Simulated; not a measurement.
# SnO2: C on a O site, part 3 of 4

What does C on a O site do to the electrons of SnO2 (I4/m host)? The defect is relaxed in a supercell and its densities are compared with the perfect crystal's.

DFT PBE, scalar-relativistic, plane waves, PAW.

### Step 4. The neutral defect

The input, input.yaml:

```yaml
crystal:
  lattice:
    - [-5.37331, 5.37331, 1.616233]
    - [-5.37331, -5.37331, 1.616233]
    - [0.0, 0.0, 9.697398]
  atoms:
    - { symbol: Sn, position: [0.184904522, 0.4866574792, 0.0540449534] }
    - { symbol: Sn, position: [0.183421658, 0.4821684902, 0.3904598318] }
    - { symbol: Sn, position: [0.184857139, 0.4817756438, 0.7220590341] }
    - { symbol: Sn, position: [0.4817790301, 0.8178593839, 0.1158143833] }
    - { symbol: Sn, position: [0.4828992198, 0.8153205223, 0.4520445646] }
    - { symbol: Sn, position: [0.4829203358, 0.8180575499, 0.7828542809] }
    - { symbol: Sn, position: [0.5020416182, 0.1764272286, 0.2205750477], spin: 0.2 }
    - { symbol: Sn, position: [0.5190164309, 0.1833319244, 0.5500668548] }
    - { symbol: Sn, position: [0.5172691449, 0.1843329972, 0.8828261431] }
    - { symbol: Sn, position: [0.8217210155, 0.5244631782, 0.2777561687], spin: 0.2 }
    - { symbol: Sn, position: [0.8159472513, 0.515533828, 0.6119690422] }
    - { symbol: Sn, position: [0.8218076208, 0.5235401036, 0.9402248203], spin: 0.2 }
    - { symbol: C, position: [0.6949233491, 0.3812255198, 0.1542082149], spin: 0.2 }
    - { symbol: O, position: [0.7020378147, 0.3835703101, 0.4879558869] }
    - { symbol: O, position: [0.7016868202, 0.3828871563, 0.8171961121] }
    - { symbol: O, position: [0.3731708305, 0.2933442799, 0.0521747524] }
    - { symbol: O, position: [0.3731894276, 0.2916016003, 0.3936084886] }
    - { symbol: O, position: [0.3811812185, 0.2960356055, 0.720045817] }
    - { symbol: O, position: [0.6194557963, 0.7073558156, 0.2786574642] }
    - { symbol: O, position: [0.6202584251, 0.7033182066, 0.6134031789] }
    - { symbol: O, position: [0.6190341519, 0.7051757582, 0.9461767121] }
    - { symbol: O, position: [0.3070742018, 0.6116875782, 0.1817902159] }
    - { symbol: O, position: [0.2992037608, 0.6169499228, 0.5142645529] }
    - { symbol: O, position: [0.301387367, 0.6171996366, 0.8454615763] }
    - { symbol: O, position: [0.054730378, 0.3662228634, 0.2629208457] }
    - { symbol: O, position: [0.0512588063, 0.3649013173, 0.5981421074] }
    - { symbol: O, position: [0.0535306588, 0.3655679093, 0.930114061] }
    - { symbol: O, position: [0.3576204696, 0.9433512964, 0.2837377966] }
    - { symbol: O, position: [0.3639688815, 0.9473214804, 0.6154173684] }
    - { symbol: O, position: [0.3626738179, 0.9474413499, 0.9475031724] }
    - { symbol: O, position: [0.9592520144, 0.644477405, 0.0663120519] }
    - { symbol: O, position: [0.9501151778, 0.6379508599, 0.4035972067] }
    - { symbol: O, position: [0.9500085678, 0.6378065218, 0.7340823255] }
    - { symbol: O, position: [0.6317184125, 0.0501109839, 0.0525215225] }
    - { symbol: O, position: [0.6326016467, 0.0490538451, 0.3868736897] }
    - { symbol: O, position: [0.6363863085, 0.0521534422, 0.7190947959] }
magnetization:
  spin_polarized: true
basis:
  ecutwfc: 420
  fft_grid_basis: typed
kpoints:
  mp_grid: { grid: [2, 2, 1] }
hamiltonian:
  xc: pbe
  pseudopotentials: { kind: paw }
scf:
  occupations: { method: gaussian, width: 0.05 }
output:
  forces: true
  stress: false
  eigenvalues: true
  bader: true
  write_density: true
  volumetric_format: npy
  populations: true
```

The run is started by

```sh
dft run input.yaml --threads 4 --pin off --max-ram 10240MiB --backend cpu --events-out ev --progress --plain --runs-dir out
```

What it wrote:

```text
Warning: RAYON_NUM_THREADS=4 ignored (pool sized by the plan → 4); use --threads N
Engine: dft, x86_64-unknown-linux-gnu
Pseudopotentials: kind: paw
Pseudopotential: Sn, paw, valence charge 14, recommended cutoff 420 eV (normal), Sn.paw
Pseudopotential: C, paw, valence charge 4, recommended cutoff 420 eV (normal), C.paw
Pseudopotential: O, paw, valence charge 6, recommended cutoff 420 eV (normal), O.paw
Functional definition: PBE
  parameter kappa = 0.804
  parameter beta = 0.06672455060314922
  exchange = pbe_x(kappa = kappa, mu = beta*pi^2/3)
  correlation = pbe_c(beta = beta)
Crystal: 36 atoms, lattice volume = 559.975 Å³
Basis set: ecut = 420 eV, 10947 PW (Γ), exchange–correlation on 108×108×144 points (8 copies of the dense FFT grid, shifted against one another)
Bands: 192, of which v1, the nominal top of the filled ones, is band 155 counted from 1 (154 counted from 0)
Symmetry: 1 space group operations
Space group: P1 (ITA 1), of the structure as read, at distance tolerance 8.2e-5 Å
Magnetic group: BNS 1.1 (UNI 1), of the structure as read, at distance tolerance 8.2e-5 Å
k-points: 4
Non-local potential: Sn, projectors of the file, l = 0: 2, l = 1: 2, l = 2: 2, l = 3: 2
Non-local potential: C, projectors of the file, l = 0: 2, l = 1: 2, l = 2: 1
Non-local potential: O, projectors of the file, l = 0: 2, l = 1: 2, l = 2: 1
PAW form: soft (Blöchl's): semilocal exchange-correlation on the pseudo side does not see the compensation charge
PAW one-centre angular grid: Sn, 590 points (default); XC on 64 Gauss nodes
PAW one-centre angular grid: C, 110 points (default); XC on 64 Gauss nodes
PAW one-centre angular grid: O, 110 points (default); XC on 64 Gauss nodes
Initial density: superposition of atomic densities (chi_scale 0.1, normalization cell, long waves kept (reshape's long-wave potential 0.35 eV rms))
Starting moments: Σ|m| = 0.8 μB on 4 of 36 sites
Initial wavefunctions: pseudopotential atomic-orbital guess
Functional: x = pbe(κ = 0.804, μ = 0.2195149727645171), c = pbe(β = 0.06672455060314922)
SCF iter   1: F=—  HF=-85590.036276 eV  |F-HF|=—  |Δ(HF+E_count)|=         —  Δρ=3.80e-2 (↑3.52e-2 ↓3.80e-2)  dr2=2.40e1  dr2_m=8.67e-2  M=0.000 μB ∫|m|=0.204 μB  β_m=0.30  ethr=3.10e-3  ⟨swp⟩=5.0  Hψ=5648  notcnv=0  defer=132
preconditioner: auto → Resta (q_TF=auto, 2.472 Å⁻¹)  ε∞=3.0  [insulator: Δε(μ)=0.300 eV  Ē_g=19.323 eV  σ=0.050 eV  W_gap=1.00  n_scr=140 (ndim 8)  ℏωp=27.6 eV  f_vac=0.181  D(μ)=0.00/eV (n_scr^D=0)  ε∞_Penn≈3.0]
spin=Collinear: Resta preconditioning applied to the charge; magnetization (m = ρ↑ − ρ↓) channel mixes plain (no charge-response kernel on spin).
SCF iter   2: F=—  HF=-85585.864921 eV  |F-HF|=—  |Δ(HF+E_count)|=    4.17e0  Δρ=2.50e-2 (↑2.33e-2 ↓2.50e-2)  dr2=9.07e0  dr2_m=4.53e-2  M=0.000 μB ∫|m|=0.108 μB  β_m=0.30  ethr=3.10e-3  ⟨swp⟩=3.0  Hψ=2460  notcnv=0  defer=237
SCF iter   3: F=—  HF=-85583.772708 eV  |F-HF|=—  |Δ(HF+E_count)|=    2.09e0  Δρ=1.05e-2 (↑9.80e-3 ↓1.05e-2)  dr2=1.27e0  dr2_m=2.28e-2  M=0.000 μB ∫|m|=0.083 μB  β_m=0.30  ethr=2.92e-3  ⟨swp⟩=2.9  Hψ=1946  notcnv=0  defer=237
SCF iter   4: F=—  HF=-85583.559587 eV  |F-HF|=—  |Δ(HF+E_count)|=   2.13e-1  Δρ=3.45e-3 (↑3.45e-3 ↓3.20e-3)  dr2=1.49e-1  dr2_m=1.16e-2  M=0.000 μB ∫|m|=0.065 μB  β_m=0.30  ethr=4.09e-4  ⟨swp⟩=3.0  Hψ=3057  notcnv=0  defer=247
SCF iter   5: F=—  HF=-85583.568765 eV  |F-HF|=—  |Δ(HF+E_count)|=   9.18e-3  Δρ=1.94e-3 (↑1.94e-3 ↓1.60e-3)  dr2=3.89e-2  dr2_m=5.88e-3  M=0.000 μB ∫|m|=0.054 μB  β_m=0.30  ethr=4.81e-5  ⟨swp⟩=2.0  Hψ=1914  notcnv=0  defer=247
SCF iter   6: F=—  HF=-85583.591779 eV  |F-HF|=—  |Δ(HF+E_count)|=   2.30e-2  Δρ=1.03e-3 (↑9.28e-4 ↓1.03e-3)  dr2=6.97e-3  dr2_m=3.01e-3  M=0.000 μB ∫|m|=0.046 μB  β_m=0.30  ethr=1.26e-5  ⟨swp⟩=2.0  Hψ=2469  notcnv=0  defer=247
SCF iter   7: F=—  HF=-85583.594010 eV  |F-HF|=—  |Δ(HF+E_count)|=   2.23e-3  Δρ=6.48e-4 (↑5.69e-4 ↓6.48e-4)  dr2=1.41e-3  dr2_m=1.58e-3  M=0.000 μB ∫|m|=0.037 μB  β_m=0.30  ethr=2.25e-6  ⟨swp⟩=2.0  Hψ=1865  notcnv=0  defer=247
Mixer restart at iter 7: flushing history
spin-set hold released at iteration 7 (site moments contracting): the magnetisation degrees of freedom join the quasi-Newton model from the next iteration; the mixer history was flushed
SCF iter   8: F=—  HF=-85583.594173 eV  |F-HF|=—  |Δ(HF+E_count)|=   1.62e-4  Δρ=4.59e-4 (↑4.27e-4 ↓4.59e-4)  dr2=8.19e-4  dr2_m=8.38e-4  M=0.000 μB ∫|m|=0.030 μB  β_m=0.64  ethr=4.56e-7  ⟨swp⟩=2.9  Hψ=2312  notcnv=0  defer=247
SCF iter   9: F=—  HF=-85583.594596 eV  |F-HF|=—  |Δ(HF+E_count)|=   4.24e-4  Δρ=8.24e-5 (↑8.24e-5 ↓8.01e-5)  dr2=1.06e-4  dr2_m=2.16e-5  M=0.000 μB ∫|m|=0.011 μB  β_m=0.77  ethr=2.64e-7  ⟨swp⟩=2.0  Hψ=2343  notcnv=0  defer=247
[... 19 lines left out ...]
SCF iter  29: F=-85583.630137 eV  HF=-85583.630123 eV  |F-HF|=1.39e-5  |Δ(HF+E_count)|=   9.44e-5  Δρ=6.26e-5 (↑6.12e-5 ↓6.26e-5)  dr2=1.62e-5  dr2_m=1.57e-5  M=0.000 μB ∫|m|=0.854 μB  β_m=0.68  ethr=6.65e-12  ⟨swp⟩=6.0  Hψ=6147  notcnv=0  defer=243
SCF iter  30: F=-85583.630155 eV  HF=-85583.630151 eV  |F-HF|=4.18e-6  |Δ(HF+E_count)|=   2.86e-5  Δρ=5.12e-5 (↑5.02e-5 ↓5.12e-5)  dr2=1.13e-5  dr2_m=1.04e-5  M=0.000 μB ∫|m|=0.875 μB  β_m=0.62  ethr=6.65e-12  ⟨swp⟩=7.0  Hψ=6178  notcnv=0  defer=243
SCF iter  31: F=-85583.630174 eV  HF=-85583.630174 eV  |F-HF|=4.96e-7  |Δ(HF+E_count)|=   2.26e-5  Δρ=1.92e-5 (↑1.92e-5 ↓1.84e-5)  dr2=1.48e-6  dr2_m=1.45e-6  M=0.000 μB ∫|m|=0.869 μB  β_m=0.60  ethr=6.65e-12  ⟨swp⟩=5.0  Hψ=5012  notcnv=0  defer=243
SCF iter  32: F=-85583.630177 eV  HF=-85583.630177 eV  |F-HF|=1.44e-7  |Δ(HF+E_count)|=   3.10e-6  Δρ=6.54e-6 (↑6.54e-6 ↓6.23e-6)  dr2=2.76e-7  dr2_m=1.54e-7  M=0.000 μB ∫|m|=0.867 μB  β_m=0.64  ethr=6.65e-12  ⟨swp⟩=4.1  Hψ=3910  notcnv=0  defer=243
SCF iter  33: F=-85583.630177 eV  HF=-85583.630177 eV  |F-HF|=5.18e-8  |Δ(HF+E_count)|=   2.71e-7  Δρ=2.63e-6 (↑2.63e-6 ↓2.34e-6)  dr2=5.00e-8  dr2_m=2.26e-8  M=0.000 μB ∫|m|=0.866 μB  β_m=0.78  ethr=6.65e-12  ⟨swp⟩=11.0  Hψ=7468  notcnv=0
SCF iter  34: F=-85583.630177 eV  HF=-85583.630177 eV  |F-HF|=1.64e-8  |Δ(HF+E_count)|=   6.87e-9  Δρ=1.88e-6 (↑1.81e-6 ↓1.88e-6)  dr2=2.42e-8  dr2_m=1.23e-8  M=0.000 μB ∫|m|=0.866 μB  β_m=0.89  ethr=6.65e-12  ⟨swp⟩=5.0  Hψ=4584  notcnv=0
SCF iter  35: F=-85583.630177 eV  HF=-85583.630177 eV  |F-HF|=6.61e-9  |Δ(HF+E_count)|=   2.94e-8  Δρ=1.48e-6 (↑1.48e-6 ↓1.40e-6)  dr2=1.70e-8  dr2_m=6.06e-9  M=0.000 μB ∫|m|=0.866 μB  β_m=0.87  ethr=6.65e-12  ⟨swp⟩=5.0  Hψ=4697  notcnv=0
SCF iter  36: F=-85583.630177 eV  HF=-85583.630177 eV  |F-HF|=3.20e-10  |Δ(HF+E_count)|=   1.71e-8  Δρ=9.72e-7 (↑9.36e-7 ↓9.72e-7)  dr2=4.64e-9  dr2_m=3.54e-9  M=0.000 μB ∫|m|=0.866 μB  β_m=0.94  ethr=5.48e-12  ⟨swp⟩=3.9  Hψ=3568  notcnv=0
SCF iter  37: F=-85583.630177 eV  HF=-85583.630177 eV  |F-HF|=4.37e-9  |Δ(HF+E_count)|=   1.38e-8  Δρ=8.06e-7 (↑8.03e-7 ↓8.06e-7)  dr2=6.98e-9  dr2_m=1.70e-9  M=0.000 μB ∫|m|=0.866 μB  β_m=0.91  ethr=1.50e-12  ⟨swp⟩=3.4  Hψ=3458  notcnv=0
SCF iter  38: F=-85583.630177 eV  HF=-85583.630177 eV  |F-HF|=1.78e-9  |Δ(HF+E_count)|=   9.90e-9  Δρ=3.86e-7 (↑3.54e-7 ↓3.86e-7)  dr2=1.91e-9  dr2_m=2.51e-10  M=0.000 μB ∫|m|=0.866 μB  ethr=1.50e-12  ⟨swp⟩=4.8  Hψ=4407  notcnv=0
SCF 1 converged in 38 iterations: F = -85583.630177 eV  dr2 = 1.91e-9
at 12 of the mixer's solves, the last at iteration 25, it left a direction of its history that read negative out of its fit and stepped the other way along it
WARN: the net moment that the starting moments add up to was not kept: the SCF closed with a net magnetisation of 0.0e0 μB in size, at most 0.1 of the 0.8 μB that the starting moments add up to as vectors. Its absolute magnetisation is 8.7e-1 μB, where they sum to 0.8 μB in size (4 sites): that figure counts also what cancels out within the cell. The system's net moment may be that small; this SCF shows only that its start led to no larger one. To try another start: change the starting moments (crystal.atoms[].spin, magnetization.per_species, magnetization.initial_magnetization, or on a non-collinear deck that types none of these the spinor_matrix: blocks that start its atoms; where the total moment is fixed, keep their sum and leave initial_magnetization as it is; typed ones take the place of any that the run laid by itself, positive ones on a crystal's lanthanoids without a Hubbard term where scf.initial_density.shell_occupations: [] is typed); see also scf.mixing.spin_hold.
SCF converged after 38 iterations
Magnetization: 0.0000 μB (155.0000 up, 155.0000 down)
Absolute magnetization: 0.8829 μB (∫|ρ↑−ρ↓|, with the PAW one-centre terms)
Spin contamination: 0.3770 ħ² per cell (⟨S²⟩ above its minimum at these occupations)
Per-site moments (μB) at R_I (Å): [(-6.605946864620713e-6, 0.8459108136908289), (-0.000277531505293781, 0.8430962674033637), (0.0003219996930107075, 0.847166903553897), (0.00019549832683114204, 0.8471444741146874), (0.00018620465593809055, 0.8474902571387135), (-0.0003907174271224514, 0.8486592837815804), (1.3110446934973088e-5, 0.859483733527995), (4.5822597806602414e-5, 0.8503776416596578), (-2.8481844846360843e-5, 0.8494620500488939), (-0.00027160111749697385, 0.8545658377703793), (8.300832629987576e-6, 0.8501453458496533), (0.00013800347746223602, 0.8533816007609539), (0.0022502428569054116, 0.8818496554183144), (-0.0038725685210951755, 0.8503776416596578), (0.0033248906665349575, 0.8494620500488939), (-0.015177912142280538, 0.8459108136908289), (0.013187131692838758, 0.8430962674033637), (0.001113036214390653, 0.847166903553897), (0.032984280240338504, 0.8548285739763214), (-0.0006168443886989326, 0.8501453458496533), (-0.03340516678398673, 0.8533816007609539), (-0.0010575245977404463, 0.8471444741146874), (-9.057511602452646e-5, 0.8474902571387135), (0.001382450974813384, 0.8486592837815804), (-0.022181369769348962, 0.8649387987781121), (0.00047528030500498396, 0.8650237816007749), (0.02154328213215034, 0.8644878506082162), (0.005083930719059938, 0.859483733527995), (-0.0015781040288542713, 0.8617686426098394), (-0.00498779799747626, 0.8650530511560616), (-9.429352970475113e-5, 0.8631668609039382), (0.00022409852382485304, 0.8545658377703793), (-0.000309018801586688, 0.853984618943773), (0.011786865249843324, 0.8653204286449458), (-0.010828104259100035, 0.8650325492966886), (-0.0008216386218950376, 0.8655842407142321)]
Free energy (F): -85583.630177 eV
Harris-Foulkes:  -85583.630177 eV  (|F-HF|=1.78e-9)
Internal energy: -85583.630177 eV  (E = F + TS)
E sigma→0 (E₀):  -85583.630177 eV
Fermi energy:    5.965736 eV
--- Per-component energies (eV) ---
  E_band       = -1879.174985
  E_kinetic    = 6377.263930
  E_local      = -30748.714034  (includes V_loc(G=0)·N_el)
  E_nonlocal   = 780.293000
  E_hartree    = 15169.554002
  E_xc         = -6297.479070
  E_vxc        = -3338.845436  (∫ρ·V_xc dr)
  E_paw        = -53498.681612  (= ΣΔE_a)
  E_vpaw       = -5288.336859  (= ΣTr[D̂ρ^β])
  E_aug_tail   = 0.055847  (compensation charges beyond the density's cutoff)
  E_ewald      = -17365.922241
  E_smearing   = -0.000000  (= −TS)
  E_closure    = 0.000000  (closes the sum)
  Σ components = -85583.630177   (vs F -85583.630177, Δ=0.00e0)
--- Forces (eV/Å), atoms counted from 1 ---
  atom   1  Sn     0.00155476    -0.00729384    -0.00371446
  atom   2  Sn     0.00148941    -0.00280830     0.00238415
  atom   3  Sn     0.00136118     0.00103888     0.00139016
  atom   4  Sn    -0.00145378     0.00077220    -0.00116586
  atom   5  Sn     0.00175328     0.00157574     0.00398372
  atom   6  Sn     0.00170465    -0.00079543    -0.00169968
  atom   7  Sn    -0.00051981    -0.00113018     0.00397677
  atom   8  Sn    -0.00021795    -0.00009842     0.00047065
  atom   9  Sn    -0.00067793     0.00032512    -0.00326140
  atom  10  Sn     0.00310546     0.00495104     0.00444117
  atom  11  Sn    -0.00006413     0.00023031     0.00072010
  atom  12  Sn    -0.00010295     0.00473895    -0.00840684
  atom  13  C     -0.00913485     0.00156590     0.00346464
  atom  14  O     -0.00132480     0.00096115    -0.00097694
  atom  15  O      0.00102400     0.00149402     0.00435795
  atom  16  O      0.00506819     0.00537622     0.00479763
  atom  17  O      0.00170960     0.00452824    -0.00620671
  atom  18  O     -0.00007682     0.00022555    -0.00043563
  atom  19  O     -0.00142628    -0.00379100     0.00076522
  atom  20  O     -0.00083954    -0.00022732    -0.00037786
  atom  21  O     -0.00155984    -0.00218577    -0.00331343
  atom  22  O     -0.00006171    -0.00179469     0.00171955
  atom  23  O     -0.00160946    -0.00081437    -0.00199911
  atom  24  O      0.00085699    -0.00006921     0.00061616
  atom  25  O     -0.00040868    -0.00349123    -0.00011312
  atom  26  O     -0.00293054     0.00176549    -0.00029615
  atom  27  O     -0.00197839     0.00051398    -0.00182144
  atom  28  O      0.00559953    -0.00018194    -0.00069129
  atom  29  O     -0.00107380     0.00212963     0.00004938
  atom  30  O      0.00127166     0.00150641     0.00127533
  atom  31  O      0.00486320    -0.00330912     0.00347562
  atom  32  O      0.00078712    -0.00147607    -0.00260454
  atom  33  O      0.00001884     0.00053934     0.00063334
  atom  34  O     -0.00192525    -0.00148761     0.00039545
  atom  35  O     -0.00306198    -0.00297387    -0.00150596
  atom  36  O     -0.00171644    -0.00031257    -0.00034296
  max |Σ_I F_I| component: 1.64e-5 eV/Å
--- Band table (eV; the first three rows and the last of 8) ---
  k-point 0 ↑: bands = ["-15.2912", "-15.2865", "-15.2814", "-15.2654", "-15.2235", "-15.2013", "-15.1970", "-15.1423", "-15.0724", "-15.0589", "-14.9540", "-14.8730", "-14.7989", "-14.7593", "-14.7004", "-14.6783", "-14.6194", "-14.6134", "-14.5973", "-14.5702", "-14.5673", "-14.5633", "-14.5575", "-14.5545", "-14.5344", "-14.5147", "-14.5069", "-14.4987", "-14.4897", "-14.4871", "-14.4818", "-14.4717", "-14.4675", "-14.4626", "-14.4534", "-14.4494", "-14.4418", "-14.4262", "-14.4165", "-14.4147", "-14.4064", "-14.4014", "-14.3907", "-14.3833", "-14.3812", "-14.3687", "-14.3673", "-14.3609", "-14.3561", "-14.3476", "-14.3339", "-14.3235", "-14.3118", "-14.2954", "-14.2918", "-14.2867", "-14.2822", "-14.2619", "-14.2562", "-14.2350", "-12.9411", "-12.2578", "-12.2248", "-12.1437", "-11.8364", "-11.8277", "-11.7759", "-11.6483", "-11.4380", "-11.4113", "-11.2809", "-11.0974", "-10.7530", "-10.5095", "-10.4154", "-10.3108", "-10.2080", "-10.1234", "-10.0959", "-10.0243", "-9.9892", "-9.9569", "-9.9068", "-4.1753", "-1.5726", "-1.4555", "-1.3223", "-1.2893", "-1.0909", "-1.0128", "-0.9488", "-0.6444", "-0.4727", "0.0197", "0.1484", "0.7379", "0.7582", "1.0952", "1.2333", "1.2502", "1.2849", "1.3371", "1.6554", "1.6906", "1.8195", "1.8865", "1.9818", "2.0302", "2.1364", "2.2514", "2.3215", "2.3863", "2.4230", "2.4878", "2.5057", "2.6736", "2.7475", "2.7897", "2.8863", "3.2215", "3.3168", "3.4009", "3.5361", "3.5988", "3.7674", "3.8119", "3.8405", "3.9567", "4.0200", "4.0674", "4.1759", "4.2217", "4.2377", "4.3109", "4.3543", "4.4035", "4.4340", "4.4629", "4.4830", "4.5188", "4.5473", "4.5745", "4.6105", "4.6497", "4.7448", "4.7926", "4.8573", "4.9213", "4.9788", "4.9891", "5.0040", "5.0166", "5.0452", "5.3858", "5.5482", "6.4174", "7.1906", "10.0043", "10.0373", "10.1549", "10.2010", "10.4651", "10.7307", "10.7728", "10.9532", "10.9885", "11.4491", "11.5322", "11.9371", "12.0352", "12.4599", "12.5209", "13.1060", "13.3928", "13.4593", "13.5019", "13.8726", "13.9396", "14.1897", "14.3323", "14.5120", "14.5465", "14.8872", "15.0520", "15.1171", "15.1707", "15.3205", "15.6452", "15.6708", "15.7455", "15.8636", "15.9230"]
[... 3 lines left out ...]
--- Löwdin populations: 36 sites ---
  site symbol       q [e]    m [muB]
     0     Sn     12.2915     0.0003
     1     Sn     12.2863    -0.0006
     2     Sn     12.2845     0.0004
     3     Sn     12.2917     0.0001
     4     Sn     12.2885    -0.0000
     5     Sn     12.2878     0.0000
     6     Sn     12.3751    -0.0000
     7     Sn     12.2844     0.0002
     8     Sn     12.2844     0.0000
     9     Sn     12.3783    -0.0010
    10     Sn     12.2848     0.0000
    11     Sn     12.3763     0.0008
    12      C      4.5407     0.0042
    13      O      6.8038    -0.0042
    14      O      6.8044     0.0036
    15      O      6.7947    -0.0166
    16      O      6.7963     0.0144
    17      O      6.7992     0.0012
    18      O      6.7937     0.0360
    19      O      6.7999    -0.0007
    20      O      6.7935    -0.0364
    21      O      6.7979    -0.0012
    22      O      6.7986    -0.0001
    23      O      6.7998     0.0015
    24      O      6.7792    -0.0245
    25      O      6.7771     0.0005
    26      O      6.7772     0.0238
    27      O      6.7702     0.0058
    28      O      6.7780    -0.0018
    29      O      6.7767    -0.0057
    30      O      6.7882    -0.0001
    31      O      6.7692     0.0002
    32      O      6.7699    -0.0003
    33      O      6.7774     0.0124
    34      O      6.7776    -0.0113
    35      O      6.7761    -0.0009
  spilling = 0.005313 (of n_electrons = 310.000000)
--- Bader charges: 36 sites ---
  site symbol  charge [e]  shift [e]    m [muB]
     0     Sn      2.4239     0.0136     0.0000
     1     Sn      2.4262     0.0135    -0.0007
     2     Sn      2.4257     0.0134     0.0008
     3     Sn      2.4230     0.0135     0.0004
     4     Sn      2.4237     0.0134     0.0004
     5     Sn      2.4234     0.0134    -0.0007
     6     Sn      2.2853     0.0126     0.0001
     7     Sn      2.4259     0.0132     0.0001
     8     Sn      2.4258     0.0132    -0.0001
     9     Sn      2.2803     0.0119    -0.0020
    10     Sn      2.4304     0.0134     0.0000
    11     Sn      2.2826     0.0120     0.0017
    12      C     -0.8369     0.0063     0.0039
    13      O     -1.2412     0.0065    -0.0041
    14      O     -1.2418     0.0067     0.0036
    15      O     -1.2301     0.0068    -0.0169
    16      O     -1.2325     0.0070     0.0148
    17      O     -1.2367     0.0070     0.0012
    18      O     -1.2288     0.0064     0.0353
    19      O     -1.2375     0.0068    -0.0007
    20      O     -1.2293     0.0066    -0.0356
    21      O     -1.2380     0.0067    -0.0011
    22      O     -1.2365     0.0071    -0.0001
    23      O     -1.2386     0.0069     0.0015
    24      O     -1.1902     0.0061    -0.0240
    25      O     -1.1891     0.0066     0.0005
    26      O     -1.1880     0.0063     0.0233
    27      O     -1.1836     0.0066     0.0056
    28      O     -1.1884     0.0064    -0.0017
    29      O     -1.1869     0.0063    -0.0055
    30      O     -1.1948     0.0057    -0.0001
    31      O     -1.1821     0.0065     0.0003
    32      O     -1.1825     0.0065    -0.0004
    33      O     -1.1879     0.0064     0.0130
    34      O     -1.1873     0.0063    -0.0119
    35      O     -1.1875     0.0064    -0.0009
  estimated error of the sums over rays = 5.5e-4 e
```

Wall time 2.2 min (4 threads of Intel Xeon Platinum 8488C (Sapphire Rapids), shared host); peak memory 2.4 GiB.

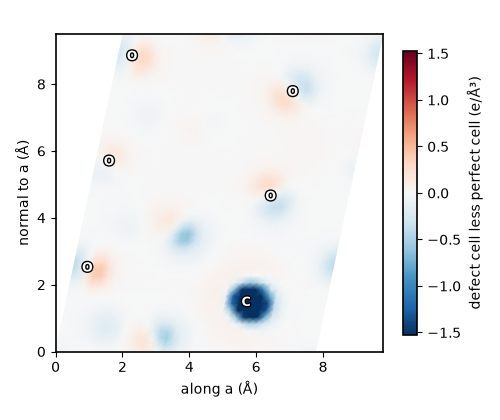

Density of the defect cell less that of the perfect one in a lattice plane of the grid's cell (edges 7.77 and 9.70 Å, at 0.365 of the third edge), which holds C and O; moved atoms show as pairs of gain and loss.

[end of part 3 of 4]
